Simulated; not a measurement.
# Lattice dynamics of Cu (Fm-3m, 1 atom in the cell), part 2 of 2

How does Cu (Fm-3m, 1 atom in the cell) vibrate, and is this structure a minimum?

DFT PBEsol, scalar-relativistic, plane waves, PAW; PAW set soft_1.

So far. Step 3 (Tight relaxation): The forces vanish by symmetry and the pressure is 0.006 GPa, within the tolerances set. The cell now holds 11.31 Å³/atom. The relaxed cell has a = 3.563 Å (conventional setting).

### 4. Phonons on a q mesh

Stability and thermal properties need the whole zone. Linear response on a 4×4×4 q mesh gives force constants as far as a supercell of that size would.

Contents of input.yaml:

```yaml
crystal:
  lattice:
    - [0.0, 1.7817113821, 1.7817113821]
    - [1.7817113821, 0.0, 1.7817113821]
    - [1.7817113821, 1.7817113821, 0.0]
  atoms:
    - { symbol: Cu, position: [0.0, 0.0, 0.0] }
kpoints:
  mp_grid: { grid: [24, 24, 24] }
hamiltonian:
  xc: pbesol
  pseudopotentials: { kind: paw, paw: { folder: soft_1 }, xc_functional: pbe }
scf:
  occupations: { method: methfessel_paxton, width: 0.2 }
output:
  eigenvalues: true
phonons:
  method: dfpt
  qmesh: [4, 4, 4]
  temperatures: { t_max: 1000, t_step: 50 }
  qpath:
    path:
      - [[0.0, 0.0, 0.0], [0.5, 0.0, 0.5], [0.625, 0.25, 0.625]]
      - [[0.375, 0.375, 0.75], [0.0, 0.0, 0.0], [0.5, 0.5, 0.5], [0.5, 0.25, 0.75], [0.5, 0.0, 0.5]]
    npoints: 10
```

Started as:

```bash
dft run input.yaml --threads 4 --pin off --max-ram 7168MiB --backend cpu --events-out ev --progress --plain --runs-dir out
```

Numbers of over 12 decimals in the logs are rounded to 6 here.

The program printed:

```text
[...]
Crystal: 1 atoms, lattice volume = 11.312 Å³
Basis set: ecut = 420 eV, 229 PW (Γ), exchange–correlation on 36×36×36 points (8 copies of the dense FFT grid, shifted against one another)
Bands: 14, of which v1, the nominal top of the filled ones, is band 10 counted from 1 (9 counted from 0)
Symmetry: 48 space group operations
k-points: 413 of 13824
[...]
SCF iter   1: F=—  HF=-6589.882148 eV  |F-HF|=—  |Δ(HF+E_count)|=         —  Δρ=2.99e-1  dr2=5.95e0  ethr=3.10e-3  ⟨swp⟩=4.9  Hψ=26721  notcnv=0
[...]
SCF iter   8: F=-6588.780817 eV  HF=-6588.780817 eV  |F-HF|=1.82e-12  |Δ(HF+E_count)|=  1.09e-11  S|Δr|=    0.00e0  Δρ=4.65e-8  dr2=1.04e-13  ethr=1.00e-12  ⟨swp⟩=6.5  Hψ=23712  notcnv=0
SCF 1 converged in 8 iterations: F = -6588.780817 eV  dr2 = 1.04e-13
[...]
NSCF: frozen V_eff on 413 k-points
[...]
DFPT response loops at q = (0, 0, 0) (fractional): preconditioner auto → Kerker (q_TF=auto, 2.975 Å⁻¹) (partly filled bands, converged f_vac=0.000); β = 1.00, the filter's whole step (`scf.mixing.beta` (0.50) is not read by the response loops under this deck's `scf.mixing.preconditioner`; to damp them name `kerker` or `kerker_dos`, under which they read `scf.mixing.beta`, and type it under 1.00, their step now; both keys bind the ground state too); Broyden in place of MSR1
[...]
phonons.qmesh, q = [0.0000, 0.2500, -0.5000]: its response loops start from zero, take more passes and end by a threshold: the memory limit or budget leaves too little room for the subspace of the ground state's own states beside the solves, or none could be made (phonons.method)
[...]
SCF converged after 8 iterations
[...]
Free energy (F): -6588.780817 eV
[...]
Internal energy: -6588.781178 eV  (E = F + TS)
E sigma→0 (E₀):  -6588.780907 eV
Entropy (-TS):   0.000361 eV (0.361 meV/atom)
Fermi energy:    17.101080 eV
[...]
--- Band table (eV; the first three rows and the last of 413) ---
  k-point 0: bands = [... 6 lower, 13.9549, 13.9549, 14.8568, 14.8568, 40.0367, 42.8968, 42.8968, 42.8968]
  k-point 1: bands = [... 6 lower, 13.9682, 13.9682, 14.8513, 14.8513, 39.7384, 41.8559, 42.6689, 42.6689]
  k-point 2: bands = [... 6 lower, 14.0051, 14.0051, 14.8378, 14.8378, 38.3823, 41.0023, 42.1881, 42.1881]
  k-point 412: bands = [... 6 lower, 13.3901, 14.8067, 15.6246, 23.4092, 23.4092, 25.5909, 26.2120, 45.8815]
--- Phonons (Γ-DFPT): 1 representative perturbation + reference (Σ response iterations 3) ---
  ASR residual: 4.259e-6 → 0.000e0 eV/Å²; symmetrization residual: 6.821e-13 eV/Å²
  ASR residual per site (eV/Å²): 4.26e-6
  Γ frequencies (cm⁻¹): 0.00 0.00 0.00
--- Phonons (arbitrary-q DFPT): 8 irreducible q on the 4×4×4 mesh ---
  q = [0.0000, 0.0000, 0.0000] (star 1, of the zone-centre solve; hermiticity 3.30e-8, symmetrization 1.60e-7): 0.00 0.00 0.00
  q = [0.0000, 0.0000, 0.2500] (star 8, 1 solved perturbation on 7200 of 13824 k-point pairs; hermiticity 4.50e-13, symmetrization 6.18e-13): 84.76 84.76 193.85
[...]
q = [0.0000, 0.2500, 0.2500] (star 6, 2 solved perturbations in 5784 linear systems a pass and spin channel, the states on 3756 of 13824 k-point pairs; hermiticity 8.48e-13, symmetrization 4.40e-13): 129.64 129.64 192.53
[...]
sum rule: each row above includes the acoustic sum rule's correction from the zone centre's row sums; it moved no ω² by more than (0.14 cm⁻¹)²
  mesh force constants: q→R imaginary residual 0.00e0; ASR residual 4.259e-6 → 0.000e0 eV/Å²; symmetrization residual 1.776e-15 eV/Å²
  interpolated dispersion: 62 rows × 3 modes
  density of states and harmonic sums: on the 32×32×32 q-mesh, interpolated from the force constants of a 4×4×4 supercell (no non-analytic term)
  largest difference from the sums on the solved wave vectors: F 1.07e-2 eV, S 1.47e-5 and C_V 4.03e-6 eV/K
  zero-point energy: 0.032453 eV/cell   skipped modes (ω ≤ 0): 3   left out of the sums: 3.05e-5 of the cell's modes: C_V's classical limit lies that fraction below 3 k_B per atom; for a crystal, a wire or a layer, F and S can be off by more, and a phonons.interpolated_qmesh denser along its periods is the remedy for the sampling
```

Run time: 5.1 min. Hardware: 4 threads of Arm Neoverse V2, shared host; peak memory 3.7 GiB.

Numbers from this step:

```
sum-rule residual before enforcement                    : 4.26e-6 eV/Å²
lowest frequency on the path                            : 0 cm⁻¹
highest frequency on the path or at a solved wavevector : 262.5 cm⁻¹
mean frequency                                          : 174.5 cm⁻¹
Debye temperature (second moment)                       : 338 K
logarithmic mean frequency                              : 165.8 cm⁻¹
lowest mode on the q mesh (acoustic modes at Γ apart)   : 84.76 cm⁻¹
zero-point energy per atom                              : 32.45 meV
heat capacity at 300 K                                  : 23.44 J/(mol atoms K)
vibrational entropy at 300 K                            : 31.43 J/(mol atoms K)
```

Frequencies (cm⁻¹) solved at each irreducible wavevector; negative means imaginary. Frequencies by wavevector, by row:

```csv
q in reciprocal lattice units,star,mode 1,mode 2,mode 3
0 0 0,1,0,0,0
0 0 0.25,8,84.8,84.8,193.8
0 0 -0.5,4,120.9,120.9,262.4
0 0.25 0.25,6,129.6,129.6,192.5
0 0.25 -0.5,24,152.6,178.6,243.7
0 0.25 -0.25,12,121.8,180.1,228.8
0 -0.5 -0.5,3,181.1,181.1,258.2
0.25 -0.5 -0.25,6,177.9,220.1,220.1
```

Interpolated from a 4×4×4 q mesh. The phonon branches at the labelled points (cm⁻¹):

```csv
point,branch 1,branch 2,branch 3
Γ,0,0,0
X,181,181,258
U,163,209,237
jump to K,163,209,237
Γ,0,0,0
L,121,121,262
W,178,220,220
X,181,181,258
```

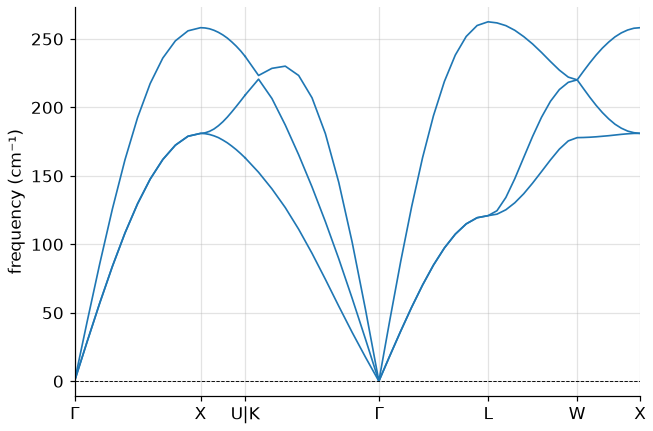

Phonon branches along the path.

Tetrahedra on a 32×32×32 mesh, mean over bins of 5 cm-1. Interpolated from a 4×4×4 q mesh. Table of phonon density of states by wavenumber; read off at these points:

```csv
wavenumber (cm⁻¹),phonon density of states (1/cm⁻¹/cell)
2,0
18,1.6e-4
32,5.9e-4
48,0.00128
62,0.00227
78,0.00369
92,0.00579
108,0.00925
122,0.0183
142,0.0210
158,0.0224
172,0.0234
188,0.0147
202,0.0130
218,0.00812
232,0.0270
242,0.0334
248,0.0208
262,0.00109
```

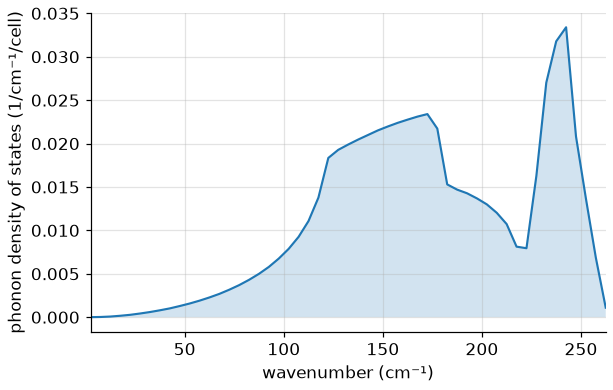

Phonon density of states against wavenumber.

Second derivatives of the energy by pair, one row for each kind of neighbour of each atom listed. Each entry sums the pair over the periodic images of the supercell that the q mesh stands for, and in a polar crystal it holds the long-range dipole part too. Force constants by pair, by row:

```csv
atom,neighbour,distance (Å),third of the trace (eV/Å²),along the pair's line (eV/Å²)
Cu1,itself,0,7.723,–
Cu1,Cu,2.52,-0.6067,-2.039
Cu1,Cu,3.563,0.0051,-0.0513
Cu1,Cu,4.364,-0.0202,-0.0595
Cu1,Cu,5.039,-0.0093,-0.0355
Cu1,Cu,5.634,0.0032,0.0124
Cu1,Cu,6.172,0.0052,0.0052
Cu1,Cu,7.127,0.0172,0.0172
```

Harmonic thermodynamic functions per atom, from the density of states. Interpolated from a 4×4×4 q mesh. Thermodynamic functions, by row:

```csv
T (K),F_vib (meV/atom),S (J/mol-atom/K),C_V (J/mol-atom/K)
0,32.45,0,0
50,32.19,2.038,5.504
100,29.37,9.137,15.15
200,12.72,22.24,21.74
300,-15.35,31.43,23.44
400,-51.63,38.28,24.08
500,-94.2,43.69,24.38
600,-141.9,48.15,24.55
700,-193.8,51.94,24.66
800,-249.4,55.24,24.72
900,-308.1,58.15,24.77
1000,-369.8,60.77,24.8
```

Harmonic mean-square displacement, third of the trace. Interpolated from a 4×4×4 q mesh. Mean square displacements, by row:

```csv
T (K),Cu1 U_eq (Å²)
0,0.00171
100,0.00248
300,0.00592
600,0.01152
```

Symmetry leaves 8 wavevectors to solve. The lowest mode among them, the acoustic zeros apart, lies at q = (0, 0, 0.25) and is real, 84.8 cm⁻¹.

### 5. Outcome

| Quantity | Value |
| --- | --- |
| space group after relaxation (within 0.01 Å) | Fm-3m |
| volume per atom | 11.3 Å³ |
| electronic character | no gap on this mesh |
| lowest mode on the q mesh (acoustic modes at Γ apart) | 84.8 cm⁻¹ |
| highest frequency on the path or at a solved wavevector | 262 cm⁻¹ |
| zero-point energy per atom | 32.5 meV |
| heat capacity at 300 K | 23.4 J/(mol atoms K) |
| vibrational entropy at 300 K | 31.4 J/(mol atoms K) |
| Debye temperature (second moment) | 338 K |
| imaginary modes on the 4×4×4 q mesh | none |

The structure is a minimum as far as tested: no mode is imaginary at the 8 irreducible wavevectors of the 4×4×4 mesh, and the softest away from the acoustic zeros lies at 85 cm⁻¹. With no gap, or one that is small against the smearing, the frequencies hang on the k mesh and the smearing, most of all near Kohn anomalies. The PAW files were made for PBE and serve the other functionals too. These are harmonic frequencies at zero temperature: anharmonic shifts, linewidths and thermal expansion are left out.

[Logs are printed without paths, hosts, clocks, repeated set-up lines and the standing remarks that a program may print on its own settings, such as how far it seeks lower states.]

[Hosts, paths, dates, database ids (printed as entryN), source tags and the programs' standing remarks are cut or masked in the printed files.]
